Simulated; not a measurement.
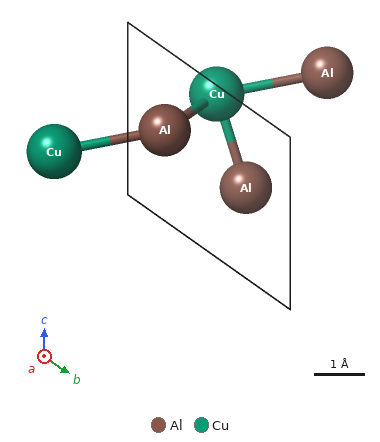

The structure as given in the input (ball-and-stick view of the cell of the calculation, along the a axis; bonded neighbours outside the cell are drawn too).

Run report: Al2Cu, single-point calculation

Al2Cu (3 atoms in the cell), computed with DFT r2SCAN, scalar-relativistic, plane waves, PAW, no spin polarisation.

The structure derives from a Materials Project entry. It belongs to a series of runs on one base structure; here: all Cu atoms moved 0.5 A in one direction. Figures and captions count atoms from 1; the log counts them from 0 in places.

The input:
```yaml
crystal:
  lattice:
    - [-2.0273575169, 2.0273575169, 2.8669875142]
    - [2.0273575169, -2.0273575169, 2.8669875142]
    - [2.0273575169, 2.0273575169, -2.8669875142]
  atoms:
    - { symbol: Al, position: [0.7559445431, 0.2265447411, 0.5256077857] }
    - { symbol: Al, position: [0.2559445431, 0.7265447411, 0.5256077857] }
    - { symbol: Cu, position: [0.4881109138, 0.5469105179, -0.0512155713] }
basis:
  ecutwfc: 500
kpoints:
  mp_grid: { grid: [12, 12, 12] }
hamiltonian:
  xc: r2scan
scf:
  occupations: { method: gaussian, width: 0.15 }
output:
  forces: true
  stress: true
  eigenvalues: true
```

Command:
```bash
dft run input.yaml --threads 1 --pin off --max-ram 2560MiB --backend cpu --events-out ev --progress --plain --runs-dir out
```

Output:
```
Engine: dft, x86_64-unknown-linux-gnu
Pseudopotentials: kind: paw
Pseudopotential: Al, paw, valence charge 3, recommended cutoff 500 eV (meta_gga), Al.paw
Pseudopotential: Cu, paw, valence charge 19, recommended cutoff 500 eV (meta_gga), Cu.paw
Functional definition: r2SCAN
  parameter k0 = 0.174
  parameter k1 = 0.065
  parameter a1 = 4.9479
  exchange = r2scan_x(k0 = k0, k1 = k1, a1 = a1)
  correlation = r2scan_c
Crystal: 3 atoms, lattice volume = 47.135 Å³
Basis set: ecut = 500 eV, 1243 PW (Γ), exchange–correlation on 120×120×120 points (64 copies of the dense FFT grid, shifted against one another)
Bands: 17, of which v1, the nominal top of the filled ones, is band 13 counted from 1 (12 counted from 0)
Symmetry: 1 space group operations
Space group: P1 (ITA 1), of the structure as read, at distance tolerance 3.6e-5 Å
k-points: 868 of 1728 (time reversal used)
Non-local potential: Al, projectors of the file, l = 0: 2, l = 1: 2, l = 2: 1
Non-local potential: Cu, projectors of the file, l = 0: 3, l = 1: 2, l = 2: 3, l = 3: 1
PAW form: soft (Blöchl's): semilocal exchange-correlation on the pseudo side does not see the compensation charge
PAW frozen core: Al, regenerated for the run's functional (the file was generated under x = pbe(κ = 0.804, μ = 0.2195149727645171), c = pbe(β = 0.06672455060314922))
PAW frozen core: Cu, regenerated for the run's functional (the file was generated under x = pbe(κ = 0.804, μ = 0.2195149727645171), c = pbe(β = 0.06672455060314922))
PAW one-centre angular grid: Al, 302 points (default); XC on 160 Gauss nodes
PAW one-centre angular grid: Cu, 590 points (default); XC on 160 Gauss nodes
Initial density: superposition of atomic densities (neutral atoms: chi_scale 0, normalization atom), corrected by the library's trained network
Initial wavefunctions: pseudopotential atomic-orbital guess
Functional: x = r2scan, c = r2scan; τ floored in thin density (d = 2e-4 eV/Å³)
SCF iter   1: F=—  HF=-7711.509156 eV  |F-HF|=—  |Δ(HF+E_count)|=         —  Δρ=2.03e-2  dr2=1.44e-1  dr2_τ=1.78e-2  ethr=1.77e-3  ⟨swp⟩=5.1  Hψ=76769  notcnv=0
preconditioner: auto → Kerker (q_TF=auto, 2.455 Å⁻¹)  [metal: Δε(μ)=0.011 eV  Ē_g=9.305 eV  σ=0.150 eV  W_gap=0.04  n_scr=14 (ndim 8)  ℏωp=22.3 eV  f_vac=0.000  D(μ)=0.96/eV (n_scr^D=8)]
SCF iter   2: F=—  HF=-7711.539987 eV  |F-HF|=—  |Δ(HF+E_count)|=   3.08e-2  Δρ=1.49e-2  dr2=5.01e-2  dr2_τ=7.02e-4  ethr=5.76e-4  ⟨swp⟩=2.0  Hψ=31707  notcnv=0  defer=183
SCF iter   3: F=—  HF=-7711.522310 eV  |F-HF|=—  |Δ(HF+E_count)|=   1.77e-2  Δρ=4.36e-3  dr2=1.21e-2  dr2_τ=3.32e-5  ethr=2.01e-4  ⟨swp⟩=2.1  Hψ=25193  notcnv=0  defer=183
SCF iter   4: F=—  HF=-7711.519497 eV  |F-HF|=—  |Δ(HF+E_count)|=   2.81e-3  Δρ=1.30e-3  dr2=6.13e-4  dr2_τ=1.12e-5  ethr=4.83e-5  ⟨swp⟩=1.1  Hψ=21781  notcnv=0  defer=183
SCF iter   5: F=—  HF=-7711.519612 eV  |F-HF|=—  |Δ(HF+E_count)|=   1.14e-4  Δρ=6.49e-4  dr2=1.90e-4  dr2_τ=1.06e-6  ethr=2.45e-6  ⟨swp⟩=2.2  Hψ=21064  notcnv=0  defer=183
SCF iter   6: F=—  HF=-7711.519579 eV  |F-HF|=—  |Δ(HF+E_count)|=   3.30e-5  Δρ=2.05e-4  dr2=3.10e-5  dr2_τ=1.58e-7  ethr=7.61e-7  ⟨swp⟩=2.0  Hψ=22131  notcnv=0  defer=183
SCF iter   7: F=—  HF=-7711.519577 eV  |F-HF|=—  |Δ(HF+E_count)|=   1.74e-6  Δρ=6.40e-5  dr2=2.78e-6  dr2_τ=1.33e-8  ethr=1.24e-7  ⟨swp⟩=2.2  Hψ=21135  notcnv=0  defer=183
SCF iter   8: F=—  HF=-7711.519577 eV  |F-HF|=—  |Δ(HF+E_count)|=   1.32e-7  Δρ=1.62e-5  dr2=1.52e-7  dr2_τ=1.10e-9  ethr=1.11e-8  ⟨swp⟩=2.5  Hψ=21948  notcnv=0  defer=183
SCF iter   9: F=-7711.519577 eV  HF=-7711.519577 eV  |F-HF|=1.76e-9  |Δ(HF+E_count)|=   2.04e-8  Δρ=3.55e-6  dr2=1.15e-8  dr2_τ=4.91e-11  ethr=4.00e-10  ⟨swp⟩=4.8  Hψ=50894  notcnv=0
SCF 1 converged in 9 iterations: F = -7711.519577 eV  dr2 = 1.15e-8
  greatest PAW one-centre occupation: 1.000 electrons in one spin orbital (limit 2), on the Cu atom at site 2 (counted from 0), in its partial waves of l = 0
SCF converged after 9 iterations
Free energy (F): -7711.519577 eV
Harris-Foulkes:  -7711.519577 eV  (|F-HF|=1.76e-9)
Internal energy: -7711.508720 eV  (E = F + TS)
E sigma→0 (E₀):  -7711.514149 eV
Entropy (-TS):   -0.010856 eV (-3.619 meV/atom)
Fermi energy:    9.336967 eV
--- Per-component energies (eV) ---
  E_band       = -523.169260
  E_kinetic    = 348.675372
  E_local      = -5930.877283  (includes V_loc(G=0)·N_el)
  E_nonlocal   = 407.210313
  E_hartree    = 2657.871549
  E_xc         = -159.335444
  E_vxc        = -190.852623  (∫ρ·V_xc dr)
  E_paw        = -2617.682905  (= ΣΔE_a)
  E_vpaw       = -485.368235  (= ΣTr[D̂ρ^β])
  E_aug_tail   = 0.000145  (compensation charges beyond the density's cutoff)
  E_vtau       = 12.306137  (kinetic-family band-sum trace: ∫τ·v_τ [+ j·A + Jᵃ·Aᵃ] dr)
  E_ewald      = -2416.949144
  E_core_change = -0.421324  (= ΣΔE_core)
  E_smearing   = -0.010856  (= −TS)
  E_closure    = -0.000000  (closes the sum)
  Σ components = -7711.519577   (vs F -7711.519577, Δ=0.00e0)
--- Forces (eV/Å), atoms counted from 1 ---
  atom   1  Al     0.21256685    -0.25435556     1.01024374
  atom   2  Al    -0.01938790    -3.91570804     2.73463036
  atom   3  Cu    -0.19318041     4.17010898    -3.74492165
  max |Σ_I F_I| component: 4.76e-5 eV/Å
--- Stress (GPa, compression-positive) ---
        5.510651       0.493674       0.477289
        0.493675      17.591929     -10.640059
        0.477289     -10.640060       7.398103
  P = ⅓ Tr σ = 10.1669 GPa (101.669 kbar)
--- Band table (eV; the first three rows and the last of 868) ---
  k-point 0: bands = ["-108.6917", "-64.5939", "-64.4627", "-64.4150", "-1.4941", "4.1780", "4.3880", "4.4058", "4.8046", "4.8796", "11.2046", "11.5270", "11.9634", "12.8080", "13.2307", "13.4997", "14.9006"]
  k-point 1: bands = ["-108.6917", "-64.5939", "-64.4627", "-64.4150", "-1.3620", "4.1830", "4.3775", "4.4114", "4.7852", "4.8855", "10.4827", "10.8505", "11.4907", "12.3450", "14.0902", "14.3371", "14.9648"]
  k-point 2: bands = ["-108.6917", "-64.5939", "-64.4627", "-64.4150", "-0.9675", "4.1669", "4.3493", "4.4648", "4.7204", "4.9091", "9.4259", "9.6898", "10.6710", "11.2462", "13.0893", "15.7501", "16.0704"]
  k-point 867: bands = ["-108.6917", "-64.5940", "-64.4628", "-64.4151", "2.5239", "3.3839", "3.7462", "4.7532", "4.8230", "4.9950", "5.2436", "7.2227", "7.3771", "9.7982", "10.9621", "18.9791", "20.3574"]
```

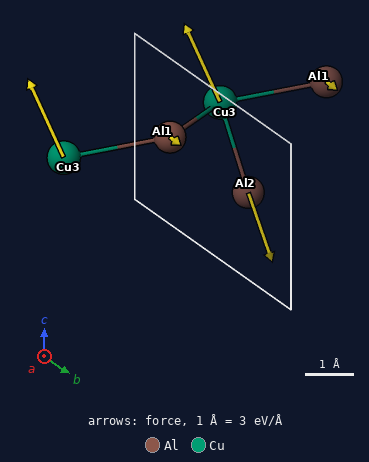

Forces on the atoms as yellow arrows (ball-and-stick view of the cell of the calculation, along the a axis; bonded neighbours outside the cell are drawn too; atoms are numbered from 1 in the order of the input). The largest act on Cu3 (5.61 eV/Å); Al2 (4.78 eV/Å). The geometry is not a stationary point of this energy.

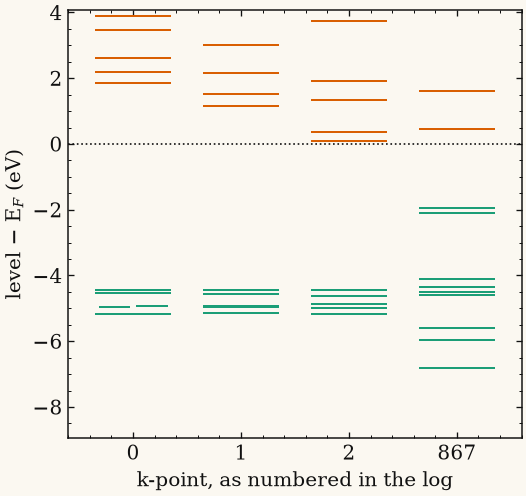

Kohn–Sham levels near the Fermi level (dotted) at the few k-points that the log prints; levels within 0.02 eV of each other stand side by side. The system is metallic on the full mesh.

Results in brief:

- outcome: converged
- space group (tolerance 0.01 Å): P1 (1)
- electrons treated: 25
- free energy: −7711.5196 eV
- Fermi energy: 9.337 eV
- gap on the k-point mesh: none (metallic)
- pressure: 10.17 GPa
- largest force (length of the vector): 5.608 eV/Å
- hardware: 1 thread of Intel Xeon @ 2.50GHz (Skylake/Cascade Lake), 189 GiB of memory available, shared host
- wall time: 4.4 min
- peak memory: 1.2 GiB
